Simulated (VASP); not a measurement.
## GW on NiO

Aim: the quasiparticle gap of NiO, and what it costs to get it. The cell is of the rock-salt type, one of the forms listed for this formula. The start is a cell from a database of measured crystal structures.

Main program and level: VASP 6.6.1; LDA, DFT+U (Ni d 4 eV), spin-polarised from a ferromagnetic start (one magnetic atom a cell); plane waves and PAW (Ni_GW, O_GW), in the first sound run; inputs show where later runs differ.

## Step 1: Starting point

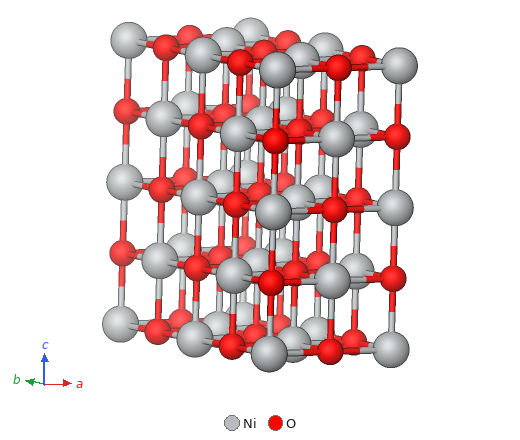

Start, viewed slightly off an axis; nickel light grey, oxygen red. 1×2×2 cells are drawn. This picture shows the conventional cell, with its axes. Some periodic images of atoms are drawn too.

## Step 2: Ground state

The orbitals come from a self-consistent LDA+U run with a tight EDIFF and a narrow smearing. KPOINTS_OPT adds the bands along a path, which shows whether the mesh holds the band edges.

INCAR

```
SYSTEM = NiO
PREC = Accurate
ENCUT = 440
EDIFF = 1E-08
NELM = 100
ISMEAR = 0
SIGMA = 0.01
LREAL = .FALSE.
ALGO = Normal
GGA = CA
NBANDS = 16
ISPIN = 2
MAGMOM = 1 0
LDAU = .TRUE.
LDAUTYPE = 2
LDAUL = 2 -1
LDAUU = 4 0
LDAUJ = 0 0
LDAUPRINT = 1
LASPH = .TRUE.
LMAXMIX = 4
LORBIT = 11
LWAVE = .TRUE.
LCHARG = .FALSE.
KPAR = 4
```

POSCAR

```
NiO
1.0
    0.0000000000      2.0859016414      2.0859016414
    2.0859016414      0.0000000000      2.0859016414
    2.0859016414      2.0859016414      0.0000000000
Ni O
1 1
Direct
    0.0000000000      0.0000000000      0.0000000000
    0.5000000000      0.5000000000      0.5000000000
```

KPOINTS

```
Automatic mesh
0
Gamma
8 8 8
0 0 0
```

KPOINTS_OPT

```
Line mode
12
Line-mode
Reciprocal
  0.00000000   0.00000000   0.00000000 GAMMA
  0.50000000   0.00000000   0.50000000 X

  0.50000000   0.00000000   0.50000000 X
  0.50000000   0.25000000   0.75000000 W

  0.50000000   0.25000000   0.75000000 W
  0.37500000   0.37500000   0.75000000 K

  0.37500000   0.37500000   0.75000000 K
  0.00000000   0.00000000   0.00000000 GAMMA

  0.00000000   0.00000000   0.00000000 GAMMA
  0.50000000   0.50000000   0.50000000 L

  0.50000000   0.50000000   0.50000000 L
  0.62500000   0.25000000   0.62500000 U

  0.62500000   0.25000000   0.62500000 U
  0.50000000   0.25000000   0.75000000 W

  0.50000000   0.25000000   0.75000000 W
  0.50000000   0.50000000   0.50000000 L

  0.50000000   0.50000000   0.50000000 L
  0.37500000   0.37500000   0.75000000 K

  0.62500000   0.25000000   0.62500000 U
  0.50000000   0.00000000   0.50000000 X
```

The projector-augmented-wave data sets are Ni_GW and O_GW (LDA family, release 64).

Launch:

```console
> mpirun -np 4 vasp_std
```

The program printed:

```text
[banner, memory and clock lines left out]
running    4 mpi-ranks, on    1 nodes
 distrk:  each k-point on    1 cores,    4 groups
 distr:  one band on    1 cores,    1 groups

 POSCAR found type information on POSCAR NiO
 POSCAR found :  2 types and       2 ions
 LDA part: xc-table for (Slater(with rela. corr.)+CA(PZ))
 , standard interpolation
 POSCAR, INCAR and KPOINTS ok, starting setup
 FFT: planning ... GRIDC
 FFT: planning ... GRID_SOFT
 FFT: planning ... GRID
 WAVECAR not read
 entering main loop
       N       E                     dE             d eps       ncg     rms          rms(c)
DAV:   1     0.939988914541E+02    0.93999E+02   -0.80790E+03  2056   0.110E+03
DAV:   2    -0.783263482419E+01   -0.10183E+03   -0.90394E+02  1984   0.294E+02
DAV:   3    -0.125794324845E+02   -0.47468E+01   -0.46089E+01  2440   0.707E+01
DAV:   4    -0.126207180637E+02   -0.41286E-01   -0.41281E-01  2136   0.682E+00
DAV:   5    -0.126214092169E+02   -0.69115E-03   -0.69114E-03  2448   0.834E-01    0.171E+01
DAV:   6    -0.124156788894E+02    0.20573E+00   -0.16301E+01  2176   0.883E+01    0.323E+01
DAV:   7    -0.119553249601E+02    0.46035E+00   -0.26028E+00  2160   0.447E+01    0.115E+01
DAV:   8    -0.120709307040E+02   -0.11561E+00   -0.25863E-01  2160   0.499E+00    0.711E+00
DAV:   9    -0.121231321843E+02   -0.52201E-01   -0.86578E-02  2208   0.881E+00    0.127E+00
DAV:  10    -0.121336907349E+02   -0.10559E-01   -0.37030E-02  2200   0.352E+00    0.112E+00
DAV:  11    -0.121334846158E+02    0.20612E-03   -0.62990E-03  2312   0.173E+00    0.421E-01
DAV:  12    -0.121357607841E+02   -0.22762E-02   -0.22756E-03  2008   0.762E-01    0.182E-01
DAV:  13    -0.121360167162E+02   -0.25593E-03   -0.59870E-04  2536   0.504E-01    0.243E-02
DAV:  14    -0.121360276150E+02   -0.10899E-04   -0.70138E-05  2096   0.906E-02    0.143E-02
DAV:  15    -0.121360282712E+02   -0.65629E-06   -0.64062E-06  2176   0.468E-02    0.705E-03
DAV:  16    -0.121360287899E+02   -0.51865E-06   -0.60619E-07  2032   0.124E-02    0.365E-03
DAV:  17    -0.121360287615E+02    0.28358E-07   -0.16061E-07  2200   0.880E-03    0.372E-03
DAV:  18    -0.121360287793E+02   -0.17769E-07   -0.66437E-08  2528   0.570E-03    0.956E-04
DAV:  19    -0.121360287764E+02    0.29338E-08   -0.73815E-09  1608   0.132E-03
   1 F= -.12136029E+02 E0= -.12136029E+02  d E =-.228801-146  mag=     2.0000
 Start KPOINTS_OPT (optional k-point list driver)
k-point batch [1-29\120]
       N       E                     dE             ncg
DAV:   1     0.226952457581E+04   -0.15317E+05     2064
DAV:   2    -0.465895860544E+03   -0.27354E+04     2112
DAV:   3    -0.604058834430E+03   -0.13816E+03     2320
DAV:   4    -0.605119270315E+03   -0.10604E+01     2320
DAV:   5    -0.605134001524E+03   -0.14731E-01     2448
DAV:   6    -0.605134384671E+03   -0.38315E-03     2440
DAV:   7    -0.605134395036E+03   -0.10365E-04     2512
DAV:   8    -0.605134395423E+03   -0.38657E-06     2288
DAV:   9    -0.605134395433E+03   -0.10284E-07     2064
DAV:  10    -0.605134395434E+03   -0.93439E-09     1776
[...]
k-point batch [117-120\120]
       N       E                     dE             ncg
DAV:   1     0.172380681458E+05   -0.26705E+04      288
DAV:   2     0.168809219787E+05   -0.35715E+03      272
DAV:   3     0.168628855115E+05   -0.18036E+02      352
DAV:   4     0.168627545062E+05   -0.13101E+00      304
DAV:   5     0.168627527558E+05   -0.17503E-02      360
DAV:   6     0.168627527144E+05   -0.41465E-04      328
DAV:   7     0.168627527133E+05   -0.11092E-05      360
DAV:   8     0.168627527132E+05   -0.35216E-07      312
DAV:   9     0.168627527132E+05   -0.10186E-08      280
 writing wavefunctions
```

The job ended after 8 s (4 MPI ranks of Intel Xeon 6975P-C (Granite Rapids), shared host; peak memory 0.51 GiB; 30 s of CPU time).

Lines that name or quote the potential files are left out of all logs, and their timing lines are given in words.

From OUTCAR (step 2):

```text
ion  position               nearest neighbor table
   1  0.000  0.000  0.000-   2 2.09   2 2.09   2 2.09   2 2.09   2 2.09   2 2.09
   2  0.500  0.500  0.500-   1 2.09   1 2.09   1 2.09   1 2.09   1 2.09   1 2.09

  LATTYP: Found a face centered cubic cell.
 ALAT       =     4.1718032828

 Subroutine GETGRP returns: Found 48 space group operations
 (whereof 48 operations were pure point group operations)

The static configuration has the point symmetry O_h .

 Found     29 irreducible k-points:

   k-points           NKPTS =     29   k-points in BZ     NKDIM =     29   number of bands    NBANDS=     16

   dimension x,y,z NGX =    20 NGY =   20 NGZ =   20
   dimension x,y,z NGXF=    40 NGYF=   40 NGZF=   40

   ENCUT  =  440.0 eV  32.34 Ry    5.69 a.u.   5.05  5.05  5.05*2*pi/ulx,y,z

   NELECT =      16.0000    total number of electrons

 k-points in reciprocal lattice and weights: Automatic mesh
   0.00000000  0.00000000  0.00000000       0.002
   0.12500000  0.00000000  0.00000000       0.016
   0.25000000  0.00000000  0.00000000       0.016
   0.37500000  0.00000000  0.00000000       0.016
   0.50000000  0.00000000  0.00000000       0.008
   0.12500000  0.12500000  0.00000000       0.012
   0.25000000  0.12500000  0.00000000       0.047
   0.37500000  0.12500000  0.00000000       0.047
   0.50000000  0.12500000  0.00000000       0.047
[...]
-0.37500000  0.50000000  0.12500000       0.023
  -0.25000000  0.50000000  0.25000000       0.012

atom =   1  type =  1  l = 2

 onsite density matrix

spin component  1

  0.9940 -0.0000 -0.0000  0.0000  0.0000
 -0.0000  0.9940  0.0000 -0.0000  0.0000
 -0.0000  0.0000  1.0616 -0.0000 -0.0000
  0.0000 -0.0000 -0.0000  0.9940  0.0000
  0.0000  0.0000 -0.0000  0.0000  1.0616

spin component  2

  0.9996 -0.0000  0.0000  0.0000  0.0000
 -0.0000  0.9996 -0.0000 -0.0000 -0.0000
  0.0000 -0.0000  0.1821  0.0000 -0.0000
  0.0000 -0.0000  0.0000  0.9996  0.0000
  0.0000 -0.0000 -0.0000  0.0000  0.1821

 occupancies and eigenvectors

  o =  0.1821  v =  0.0000  0.0000  0.0000  0.0000  0.0000  0.0000  0.0000 -0.0026 -0.0000 -1.0000      0.0000  0.0000  0.0000  0.0000  0.0000  0.0000  0.0000  0.0000  0.0000  0.0000
  o =  0.1821  v =  0.0000  0.0000  0.0000  0.0000  0.0000  0.0000  0.0000  1.0000 -0.0000 -0.0026      0.0000  0.0000  0.0000  0.0000  0.0000  0.0000  0.0000  0.0000  0.0000  0.0000
  o =  0.9940  v =  0.0000 -0.3852  0.0000 -0.9228 -0.0000  0.0000  0.0000  0.0000  0.0000  0.0000      0.0000  0.0000  0.0000  0.0000  0.0000  0.0000  0.0000  0.0000  0.0000  0.0000
  o =  0.9940  v =  0.0000  0.9228 -0.0000 -0.3852  0.0000  0.0000  0.0000  0.0000  0.0000  0.0000      0.0000  0.0000  0.0000  0.0000  0.0000  0.0000  0.0000  0.0000  0.0000  0.0000
  o =  0.9940  v =  1.0000  0.0000  0.0000  0.0000  0.0000  0.0000  0.0000  0.0000  0.0000  0.0000      0.0000  0.0000  0.0000  0.0000  0.0000  0.0000  0.0000  0.0000  0.0000  0.0000
  o =  0.9996  v =  0.0000  0.0000  0.0000  0.0000  0.0000  1.0000  0.0000  0.0000  0.0000  0.0000      0.0000  0.0000  0.0000  0.0000  0.0000  0.0000  0.0000  0.0000  0.0000  0.0000
  o =  0.9996  v =  0.0000  0.0000  0.0000  0.0000  0.0000  0.0000 -0.7554  0.0000  0.6552 -0.0000      0.0000  0.0000  0.0000  0.0000  0.0000  0.0000  0.0000  0.0000  0.0000  0.0000
  o =  0.9996  v =  0.0000  0.0000  0.0000  0.0000  0.0000  0.0000  0.6552 -0.0000  0.7554  0.0000      0.0000  0.0000  0.0000  0.0000  0.0000  0.0000  0.0000  0.0000  0.0000  0.0000
  o =  1.0616  v =  0.0000  0.0000  1.0000 -0.0000  0.0033  0.0000  0.0000  0.0000  0.0000  0.0000      0.0000  0.0000  0.0000  0.0000  0.0000  0.0000  0.0000  0.0000  0.0000  0.0000
  o =  1.0616  v =  0.0000 -0.0000 -0.0033 -0.0000  1.0000  0.0000  0.0000  0.0000  0.0000  0.0000      0.0000  0.0000  0.0000  0.0000  0.0000  0.0000  0.0000  0.0000  0.0000  0.0000

 average (electrostatic) potential at core
       1 -43.9246       2 -71.8917

 E-fermi :   4.0619

 spin component 1
 k-point     1 :       0.0000    0.0000    0.0000
  band No.  band energies     occupation
    ...
      5      -0.3262      1.00000
      6      -0.3262      1.00000
      7       1.9252      1.00000
      8       1.9252      1.00000
      9       1.9252      1.00000
     10       6.3588      0.00000
     11      21.3165      0.00000
     12      21.3165      0.00000
     13      21.3165      0.00000
     14      22.4433      0.00000
    ...

 k-point     2 :       0.1250    0.0000    0.0000
  band No.  band energies     occupation
    ...
      5      -0.2797      1.00000
      6      -0.2797      1.00000
      7       1.3186      1.00000
      8       2.3265      1.00000
      9       2.3265      1.00000
     10       7.3638      0.00000
     11      18.6659      0.00000
     12      21.2048      0.00000
     13      21.2048      0.00000
     14      24.3185      0.00000
    ...

 k-point     3 :       0.2500    0.0000    0.0000
  band No.  band energies     occupation
    ...
      5      -0.0732      1.00000
      6      -0.0732      1.00000
      7       1.0148      1.00000
      8       3.0695      1.00000
      9       3.0695      1.00000
     10       9.0372      0.00000
     11      16.1887      0.00000
     12      20.1650      0.00000
     13      20.1650      0.00000
     14      24.4467      0.00000
    ...

 k-point     4 :       0.3750    0.0000    0.0000
  band No.  band energies     occupation
    ...
      5       0.1613      1.00000
      6       0.1613      1.00000
      7       1.1634      1.00000
      8       3.6617      1.00000
      9       3.6617      1.00000
     10      10.0730      0.00000
     11      14.8328      0.00000
     12      18.9415      0.00000
     13      18.9415      0.00000
     14      24.2564      0.00000
    ...

 k-point     5 :       0.5000    0.0000    0.0000
  band No.  band energies     occupation
    ...
      5       0.2616      1.00000
      6       0.2616      1.00000
      7       1.2750      1.00000
      8       3.8809      1.00000
      9       3.8809      1.00000
     10      10.2512      0.00000
     11      14.5658      0.00000
     12      18.4634      0.00000
     13      18.4634      0.00000
     14      24.2638      0.00000
    ...

 k-point     6 :       0.1250    0.1250    0.0000
  band No.  band energies     occupation
    ...
      5      -0.4130      1.00000
      6      -0.4130      1.00000
      7       1.8128      1.00000
      8       1.9874      1.00000
      9       1.9874      1.00000
     10       7.7303      0.00000
     11      18.7020      0.00000
     12      20.8720      0.00000
     13      20.8720      0.00000
     14      21.7323      0.00000
    ...

  Total       -2.5379697     -2.5379697     -2.5379697     -0.0000000     -0.0000000      0.0000000
  in kB     -224.0193573   -224.0193573   -224.0193573     -0.0000000     -0.0000000      0.0000000
  external PRESSURE =    -224.0193573 kB  Pullay stress =       0.0000000 kB

  energy-cutoff  :      440.00
  volume of cell :       18.15
      direct lattice vectors                 reciprocal lattice vectors
     0.000000000  2.085901641  2.085901641    -0.239704495  0.239704495  0.239704495
     2.085901641  0.000000000  2.085901641     0.239704495 -0.239704495  0.239704495
     2.085901641  2.085901641  0.000000000     0.239704495  0.239704495 -0.239704495

 POSITION                                       TOTAL-FORCE (eV/Angst)
 -----------------------------------------------------------------------------------
      0.00000      0.00000      0.00000         0.000000      0.000000      0.000000
      2.08590      2.08590      2.08590        -0.000000     -0.000000     -0.000000
 -----------------------------------------------------------------------------------
    total drift:                                0.000000     -0.000000      0.000000

  FREE ENERGIE OF THE ION-ELECTRON SYSTEM (eV)
  ---------------------------------------------------
  free  energy   TOTEN  =       -12.1360287764 eV

  energy  without entropy=      -12.1360287764  energy(sigma->0) =      -12.13602878

 total charge
# of ion       s       p       d       f       tot
--------------------------------------------------
    1        0.334   0.410   8.432   0.025   9.200
    2        1.520   3.394   0.000   0.000   4.914
--------------------------------------------------
tot          1.853   3.804   8.432   0.025  14.114

 magnetization (x)
# of ion       s       p       d       f       tot
--------------------------------------------------
    1        0.011   0.015   1.737   0.002   1.765
    2        0.027   0.246   0.000   0.000   0.273
--------------------------------------------------
tot          0.038   0.261   1.737   0.002   2.037

[... 6 further parts left out ...]
```

The cell holds one magnetic atom, so no antiferromagnetic order fits into it.

Numbers from this step:

| Item | Value |
| --- | --- |
| free energy (TOTEN) | -12.14 eV |
| Fermi energy | 4.062 eV |
| pressure | -22.40 GPa |
| moment of the cell, from the last line of the log | 2 μB |
| least gap on mesh and path | 0.7113 eV |
| least direct gap on mesh and path | 1.530 eV |

Spin moment in the PAW sphere by atom:

```
atom  spin moment in the PAW sphere (μB)
 Ni1                                1.76
  O2                                0.27
```

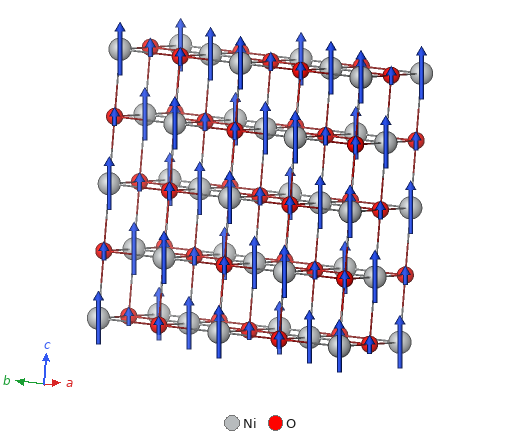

Spin moment in the PAW sphere as arrows, the longest 1.76 μB. Up and down stand for the sign. Arrows give size and sign along the axis of quantisation, drawn up and down the page. Each arrow also spans its atom, so small moments look longer than they are. 1×2×2 conventional cells are drawn. Some periodic images of atoms are drawn too.

Spin up; the highest empty bands on the path are converged less tightly, to about 0.1 eV. Electronic bands along the path, in eV, zero at the valence-band top; v1 is the highest filled band, c1 the lowest empty one:

```
    point     v4     v3     v2     v1    c1
        Γ  -4.21  -1.96  -1.96  -1.96  2.48
        X  -3.32  -3.32  -3.31  -3.31  6.77
        W  -3.31  -2.93  -2.93  -1.89  9.11
        K  -3.42  -2.87  -2.77  -1.55  8.43
        Γ  -4.21  -1.96  -1.96  -1.96  2.48
        L  -3.62  -2.61   0.00   0.00  6.37
        U  -3.42  -2.87  -2.77  -1.55  8.43
        W  -3.31  -2.93  -2.93  -1.89  9.11
        L  -3.62  -2.61   0.00   0.00  6.37
        K  -3.42  -2.87  -2.77  -1.55  8.43
jump to U  -3.42  -2.87  -2.77  -1.55  8.43
        X  -3.32  -3.32  -3.31  -3.31  6.77
```

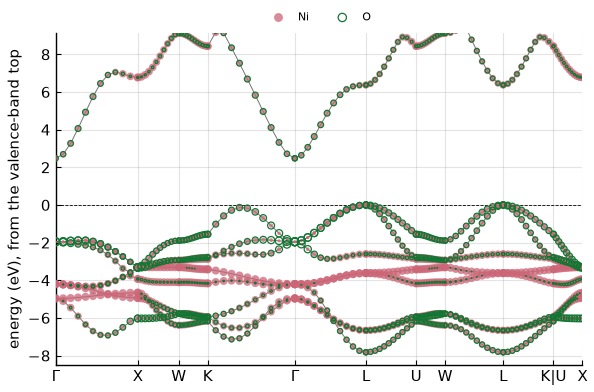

Electronic bands along the path; dots are coloured as in the legend, and their area grows with the weight.

Spin down. Electronic bands along the path, in eV, zero at the valence-band top; v1 is the highest filled band, c1 the lowest empty one:

```
    point     v4     v3     v2     v1    c1    c2    c3
        Γ  -3.14  -1.46  -1.46  -1.46  0.71  0.71  2.86
        X  -2.86  -2.86  -2.14  -2.14  1.14  1.69  7.28
        W  -4.10  -2.14  -1.98  -1.98  1.56  2.21  9.77
        K  -3.31  -2.42  -2.26  -1.80  1.78  2.25  8.92
        Γ  -3.14  -1.46  -1.46  -1.46  0.71  0.71  2.86
        L  -4.00  -1.93  -1.93  -1.56  3.43  3.43  6.62
        U  -3.31  -2.42  -2.26  -1.80  1.78  2.25  8.92
        W  -4.10  -2.14  -1.98  -1.98  1.56  2.21  9.77
        L  -4.00  -1.93  -1.93  -1.56  3.43  3.43  6.62
        K  -3.31  -2.42  -2.26  -1.80  1.78  2.25  8.92
jump to U  -3.31  -2.42  -2.26  -1.80  1.78  2.25  8.92
        X  -2.86  -2.86  -2.14  -2.14  1.14  1.69  7.28
```

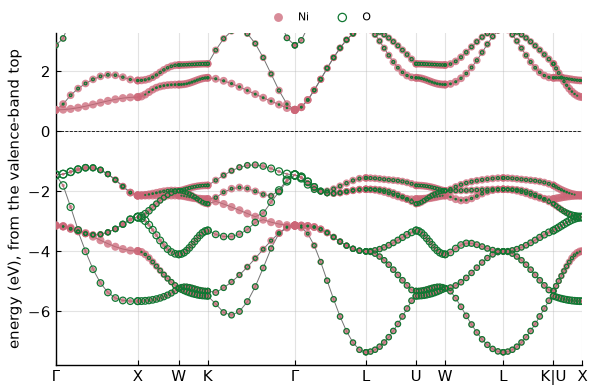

Electronic bands along the path; dots are coloured as in the legend, and their area grows with the weight.

The cell has a gap of 0.711 eV on mesh and path and a pressure of -22.4 GPa, which holds the misfit of the given cell and coordinates with this functional, and any error of cutoff, mesh and data sets.

(Part 1 of 9 ends here.)

[Lines on the potential files, build, host, timing and source positions are cut from VASP's logs without a mark.]

[Logs are printed without paths, hosts, clocks, repeated set-up lines and the standing remarks that a program may print on its own settings, such as how far it seeks lower states.]

[Hosts, paths, dates, database ids (printed as entryN), source tags and the programs' standing remarks are cut or masked in the printed files.]

[Pressures printed for these runs are not shown converged in the cutoff: they can be off by several GPa and have the wrong sign.]

[In band tables of VASP the shares of atoms and orbitals are scaled to a sum of 1 inside the atoms' spheres.]
